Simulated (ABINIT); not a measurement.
Run report: TaCuN$_{2}$, positron calculation (part 1 of 2)

System: TaCuN$_{2}$ (R-3m, 4 atoms in the cell).
Method: Kohn-Sham DFT of a periodic cell, LDA, JTH PAW LDA v2.0, no spin polarisation (ABINIT 10.8.3).

The structure derives from an entry of the Crystallography Open Database.

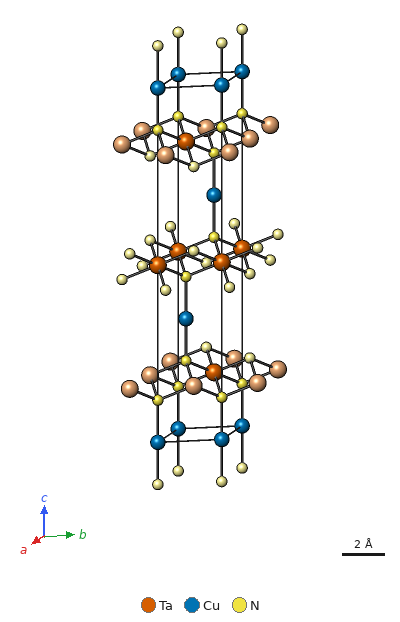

Figure 1. The structure (ball-and-stick view of the cell 3 times as large as that of the calculation, set on its symmetry axes, seen slightly off an axis; neighbours outside the cell are drawn fainter). An atom can appear more than once, as a periodic image. Near neighbours in the periodic cell (some may lie outside the picture): Ta has 6 N at 1.99 Å; Cu has 2 N at 2.08 Å; N has 1 Cu at 2.08 Å and 3 Ta at 1.99 Å.

Input file:
```
# Datasets
ndtset 2

# Pseudopotentials
pp_dirpath "./"
pseudos "Ta.LDA_PW-JTH.xml, Cu.LDA_PW-JTH.xml, N.LDA_PW-JTH.xml"

# Structure
acell 6.088124433 6.088124433 6.088124433 Angstrom
rprim
     0.2575505835     0.1486968987     0.9547549053
    -0.2575505835     0.1486968987     0.9547549053
     0.0000000000    -0.2973937974     0.9547549053
ntypat 3
znucl 73 29 7
natom 4
typat 1 2 3 3
xred
            1/2            1/2            1/2
            0.0            0.0            0.0
   0.8810000000   0.8810000000   0.8810000000
   0.1190000000   0.1190000000   0.1190000000

# Plane-wave basis
ecut 22.0
pawecutdg 44.0

# Exchange and correlation
ixc 7

# SCF cycle
nstep 80

# Output
iomode 3
prteig 0
prtebands 0
prtwf 0

# Dataset 1: electrons
kptopt1 1
ngkpt1 7 7 7
nshiftk1 1
shiftk1 0.0 0.0 0.0
nband1 26
occopt1 3
tsmear1 0.05 eV
tolvrs1 1.0e-10
prtden1 1

# Dataset 2: positron in the electrons' density
positron2 1
ixcpositron2 3
getden2 1
kptopt2 0
nkpt2 1
kpt2 0.0 0.0 0.0
nband2 1
occopt2 2
occ2 1.0
posocc2 1.0
toldfe2 1.0e-7
nline2 10
nnsclo2 2
optforces2 0
optstress2 0
prtden2 0
```

Hardware: 1 thread of Intel Xeon (Granite Rapids), 64 GiB of memory available, shared host.

Run as:
```bash
abinit run.abi > log 2>&1
```

The program's output:
```
.Version 10.8.3 of ABINIT
 DATASET    1 : space group R-3 m (#166); Bravais hR (rhombohedral)
================================================================================
 Values of the parameters that define the memory need for DATASET  1.
     intxc =       0    ionmov =       0      iscf =      17    lmnmax =      18
     lnmax =       6     mgfft =      50  mpssoang =       3    mqgrid =    3001
     natom =       4  nloc_mem =       2    nspden =       1   nspinor =       1
    nsppol =       1      nsym =      12    n1xccc =       1    ntypat =       3
    occopt =       3   xclevel =       1
       mpw =        1664          nfft =      125000          nkpt =          44
 PAW method is used; the additional fine FFT grid is defined by:
   mgfftf=        72    nfftf =    373248
================================================================================
================================================================================

 DATASET    2 : space group R-3 m (#166); Bravais hR (rhombohedral)
================================================================================
 Values of the parameters that define the memory need for DATASET  2.
     intxc =       0    ionmov =       0      iscf =      17    lmnmax =      18
     lnmax =       6     mgfft =      50  mpssoang =       3    mqgrid =    3001
     natom =       4  nloc_mem =       2    nspden =       1   nspinor =       1
    nsppol =       1      nsym =      12    n1xccc =       1    ntypat =       3
    occopt =       2   xclevel =       1
       mpw =         828          nfft =      125000          nkpt =           1
 PAW method is used; the additional fine FFT grid is defined by:
   mgfftf=        72    nfftf =    373248
================================================================================
================================================================================

--------------------------------------------------------------------------------
------------- Echo of variables that govern the present computation ------------
--------------------------------------------------------------------------------
 -outvars: echo values of preprocessed input variables --------
            acell      1.1504887799E+01  1.1504887799E+01  1.1504887799E+01 Bohr
              amu      1.80947900E+02  6.35460000E+01  1.40067400E+01
             ecut      2.20000000E+01 Hartree
           getden1          0
           getden2          1
              ixc           7
      ixcpositron1          1
      ixcpositron2          3
           jdtset        1    2
           kptopt1          1
           kptopt2          0
         kptrlatt        7    0    0      0    7    0      0    0    7
          kptrlen1     4.14832679E+01
          kptrlen2     3.00000000E+01
            natom           4
            nband1         26
            nband2          1
           ndtset           2
            ngfft          50      50      50
          ngfftdg          72      72      72
             nkpt1         44
             nkpt2          1
            nline1          4
            nline2         10
           nnsclo1          0
           nnsclo2          2
            nstep          80
             nsym          12
           ntypat           3
           occopt1          3
           occopt2          2
        optforces1          2
        optforces2          0
        optstress1          1
        optstress2          0
        pawecutdg      4.40000000E+01 Hartree
         positron1          0
         positron2          1
           prtden1          1
           prtden2          0
        prtebands           0
           prteig           0
            prtwf           0
            rprim      2.5755058350E-01  1.4869689870E-01  9.5475490530E-01
                      -2.5755058350E-01  1.4869689870E-01  9.5475490530E-01
                       0.0000000000E+00 -2.9739379740E-01  9.5475490530E-01
           shiftk1     0.00000000E+00  0.00000000E+00  0.00000000E+00
           shiftk2     5.00000000E-01  5.00000000E-01  5.00000000E-01
          spgroup         166
           toldfe1     0.00000000E+00 Hartree
           toldfe2     1.00000000E-07 Hartree
           tolvrs1     1.00000000E-10
           tolvrs2     0.00000000E+00
           tsmear1     1.83746611E-03 Hartree
           tsmear2     1.00000000E-02 Hartree
            typat      1  2  3  3
           useylm           1
           xangst      0.0000000000E+00  0.0000000000E+00  8.7189999997E+00
                       0.0000000000E+00  0.0000000000E+00  0.0000000000E+00
                       5.4651354766E-17 -8.0854230033E-17  1.5362878000E+01
                       4.0991175597E-18 -7.2714784545E-18  2.0751219999E+00
            xcart      0.0000000000E+00  0.0000000000E+00  1.6476522091E+01
                       0.0000000000E+00  0.0000000000E+00  0.0000000000E+00
                       1.0327609292E-16 -1.5279235088E-16  2.9031631925E+01
                       7.7462095457E-18 -1.3741102809E-17  3.9214122577E+00
             xred      5.0000000000E-01  5.0000000000E-01  5.0000000000E-01
                       0.0000000000E+00  0.0000000000E+00  0.0000000000E+00
                       8.8100000000E-01  8.8100000000E-01  8.8100000000E-01
                       1.1900000000E-01  1.1900000000E-01  1.1900000000E-01
            znucl       73.00000   29.00000    7.00000

================================================================================

 chkinp: Checking input parameters for consistency, jdtset=   1.

 chkinp: Checking input parameters for consistency, jdtset=   2.

================================================================================
== DATASET  1 ==================================================================

--- !DatasetInfo
iteration_state: {dtset: 1, }
dimensions: {natom: 4, nkpt: 44, mband: 26, nsppol: 1, nspinor: 1, nspden: 1, mpw: 1664, }
cutoff_energies: {ecut:  22.0, pawecutdg:  44.0, }
electrons: {nelect:   4.20000000E+01, charge:   0.00000000E+00, occopt:   3.00000000E+00, tsmear:   1.83746611E-03, }
meta: {optdriver: 0, ionmov: 0, optcell: 0, iscf: 17, paral_kgb: 0, }
...

 Exchange-correlation functional for the present dataset will be:
  LDA: Perdew-Wang 92 LSD fit to Ceperley-Alder data - ixc=7
  J.P.Perdew and Y.Wang, PRB 45, 13244 (1992)

 Real(R)+Recip(G) space primitive vectors, cartesian coordinates (Bohr,Bohr^-1):
 R(1)=  2.9630906  1.7107411 10.9843481  G(1)=  0.1687427  0.0974237  0.0303462
 R(2)= -2.9630906  1.7107411 10.9843481  G(2)= -0.1687427  0.0974237  0.0303462
 R(3)=  0.0000000 -3.4214823 10.9843481  G(3)=  0.0000000 -0.1948473  0.0303462
 Unit cell volume ucvol=  3.3408329E+02 bohr^3
 Angles (23,13,12)=  2.98495439E+01  2.98495439E+01  2.98495439E+01 degrees

 Coarse grid specifications (used for wave-functions):

 getcut: wavevector=  0.0000  0.0000  0.0000  ngfft=  50  50  50
         ecut(hartree)=     22.000   => boxcut(ratio)=   2.05922

 Fine grid specifications (used for densities):

 getcut: wavevector=  0.0000  0.0000  0.0000  ngfft=  72  72  72
         ecut(hartree)=     44.000   => boxcut(ratio)=   2.09607

--- Pseudopotential description ------------------------------------------------
- pspini: atom type   1  psp file is ./Ta.LDA_PW-JTH.xml
 Pseudopotential format is: paw10
 basis_size (lnmax)=  6 (lmn_size= 18), orbitals=   0   0   1   1   2   2
 Spheres core radius: rc_sph= 2.41973345
 Shapefunction is SIN type: shapef(r)=[sin(pi*r/rshp)/(pi*r/rshp)]**2
 Radius for shape functions =  2.11065461
 Compensation charge density is not taken into account in XC energy/potential

- pspini: atom type   2  psp file is ./Cu.LDA_PW-JTH.xml
 Pseudopotential format is: paw10
 basis_size (lnmax)=  6 (lmn_size= 18), orbitals=   0   0   1   1   2   2
 Spheres core radius: rc_sph= 2.00090475
 Shapefunction is SIN type: shapef(r)=[sin(pi*r/rshp)/(pi*r/rshp)]**2
 Radius for shape functions =  1.80603571
 Compensation charge density is not taken into account in XC energy/potential

- pspini: atom type   3  psp file is ./N.LDA_PW-JTH.xml
 Pseudopotential format is: paw10
 basis_size (lnmax)=  4 (lmn_size=  8), orbitals=   0   0   1   1
 Spheres core radius: rc_sph= 1.20497474
 Shapefunction is SIN type: shapef(r)=[sin(pi*r/rshp)/(pi*r/rshp)]**2
 Radius for shape functions =  1.00243812
 Compensation charge density is not taken into account in XC energy/potential

   4.95937509E+03                                ecore*ucvol(ha*bohr**3)
--------------------------------------------------------------------------------

================================================================================

--- !BeginCycle
iteration_state: {dtset: 1, }
solver: {iscf: 17, nstep: 80, nline: 4, wfoptalg: 10, }
tolerances: {tolvrs: 1.00E-10, }
...

     iter   Etot(hartree)      deltaE(h)  residm     nres2
 ETOT  1  -266.96649018284    -2.670E+02 3.978E+01 2.499E+02
 ETOT  2  -278.75080869674    -1.178E+01 3.171E-01 2.936E+03
 ETOT  3  -277.95676801763     7.940E-01 2.964E-01 8.775E+02
 ETOT  4  -277.83291055537     1.239E-01 5.269E-02 5.853E+02
 ETOT  5  -277.65207424294     1.808E-01 3.061E-02 3.140E+02
 ETOT  6  -277.45507559818     1.970E-01 1.744E-02 1.493E+01
 ETOT  7  -277.45870383729    -3.628E-03 3.649E-02 4.193E+00
 ETOT  8  -277.45535318322     3.351E-03 1.769E-02 1.873E+00
 ETOT  9  -277.45381700907     1.536E-03 5.506E-03 5.767E-02
 ETOT 10  -277.45409238247    -2.754E-04 1.761E-03 3.021E-02
 ETOT 11  -277.45408626269     6.120E-06 7.742E-04 1.510E-02
 ETOT 12  -277.45407386616     1.240E-05 7.979E-04 2.867E-03
 ETOT 13  -277.45407020201     3.664E-06 3.715E-04 5.505E-04
 ETOT 14  -277.45407118772    -9.857E-07 3.385E-04 9.398E-05
 ETOT 15  -277.45407120029    -1.257E-08 1.633E-04 1.145E-05
 ETOT 16  -277.45407119743     2.865E-09 1.433E-04 3.117E-06
 ETOT 17  -277.45407119585     1.571E-09 6.931E-05 1.390E-06
 ETOT 18  -277.45407119576     9.840E-11 6.068E-05 3.257E-07
 ETOT 19  -277.45407119561     1.505E-10 2.934E-05 1.536E-07
 ETOT 20  -277.45407119553     7.651E-11 2.573E-05 3.658E-08
 ETOT 21  -277.45407119552     7.844E-12 1.247E-05 2.364E-09
 ETOT 22  -277.45407119552    -9.663E-13 1.095E-05 5.712E-10
 ETOT 23  -277.45407119552    -1.876E-12 5.313E-06 2.942E-11

 At SCF step   23       nres2   =  2.94E-11 < tolvrs=  1.00E-10 =>converged.

 Cartesian components of stress tensor (hartree/bohr^3)
  sigma(1 1)= -5.90197811E-04  sigma(3 2)=  0.00000000E+00
  sigma(2 2)= -5.90197803E-04  sigma(3 1)=  0.00000000E+00
  sigma(3 3)=  1.65796071E-04  sigma(2 1)=  0.00000000E+00

--- !ResultsGS
iteration_state: {dtset: 1, }
comment   : Summary of ground state results
lattice_vectors:
- [  2.9630906,   1.7107411,  10.9843481, ]
- [ -2.9630906,   1.7107411,  10.9843481, ]
- [  0.0000000,  -3.4214823,  10.9843481, ]
lattice_lengths: [  11.50489,   11.50489,   11.50489, ]
lattice_angles: [ 29.850,  29.850,  29.850, ] # degrees, (23, 13, 12)
lattice_volume:   3.3408329E+02
convergence: {deltae: -1.876E-12, res2:  2.942E-11, residm:  5.313E-06, diffor: null, }
etotal    :  -2.77454071E+02
entropy   :   0.00000000E+00
fermie    :   1.44270061E-01
cartesian_stress_tensor: # hartree/bohr^3
- [ -5.90197811E-04,   0.00000000E+00,   0.00000000E+00, ]
- [  0.00000000E+00,  -5.90197803E-04,   0.00000000E+00, ]
- [  0.00000000E+00,   0.00000000E+00,   1.65796071E-04, ]
pressure_GPa:   9.9502E+00
xred      :
- [  5.0000E-01,   5.0000E-01,   5.0000E-01, Ta]
- [  0.0000E+00,   0.0000E+00,   0.0000E+00, Cu]
- [  8.8100E-01,   8.8100E-01,   8.8100E-01,  N]
- [  1.1900E-01,   1.1900E-01,   1.1900E-01,  N]
cartesian_forces: # hartree/bohr
- [ -0.00000000E+00,  -0.00000000E+00,  -0.00000000E+00, ]
- [ -0.00000000E+00,  -0.00000000E+00,  -0.00000000E+00, ]
- [ -1.10773549E-18,  -2.54895919E-18,   1.22081575E-01, ]
- [  1.10773549E-18,   2.54895919E-18,  -1.22081575E-01, ]
force_length_stats: {min:   0.00000000E+00, max:   1.22081575E-01, mean:   6.10407874E-02, }
...

 Integrated electronic density in atomic spheres:
 ------------------------------------------------
 Atom  Sphere_radius  Integrated_density
    1        2.41973         11.04286180
    2        2.00090         17.27735592
    3        1.20497          2.63746808
    4        1.20497          2.63746808

================================================================================

 ----iterations are completed or convergence reached----

 Mean square residual over all n,k,spin=   50.690E-10; max=  53.134E-07
 reduced coordinates (array xred) for    4 atoms
       0.500000000000      0.500000000000      0.500000000000
       0.000000000000      0.000000000000      0.000000000000
       0.881000000000      0.881000000000      0.881000000000
       0.119000000000      0.119000000000      0.119000000000
 rms dE/dt=  9.4822E-01; max dE/dt=  1.3410E+00; dE/dt below (all hartree)
    1       0.000000000000      0.000000000000      0.000000000000
    2       0.000000000000      0.000000000000      0.000000000000
    3      -1.340986508467     -1.340986508467     -1.340986508467
    4       1.340986508467      1.340986508467      1.340986508467

 cartesian coordinates (angstrom) at end:
    1      0.00000000000000     0.00000000000000     8.71899999972529
    2      0.00000000000000     0.00000000000000     0.00000000000000
    3      0.00000000000000    -0.00000000000000    15.36287799951597
    4      0.00000000000000    -0.00000000000000     2.07512199993462

 cartesian forces (hartree/bohr) at end:
    1     -0.00000000000000    -0.00000000000000    -0.00000000000000
    2     -0.00000000000000    -0.00000000000000    -0.00000000000000
    3     -0.00000000000000    -0.00000000000000     0.12208157471331
    4      0.00000000000000     0.00000000000000    -0.12208157471331
 frms,max,avg= 4.9839594E-02 1.2208157E-01   0.000E+00  0.000E+00  0.000E+00 h/b
```
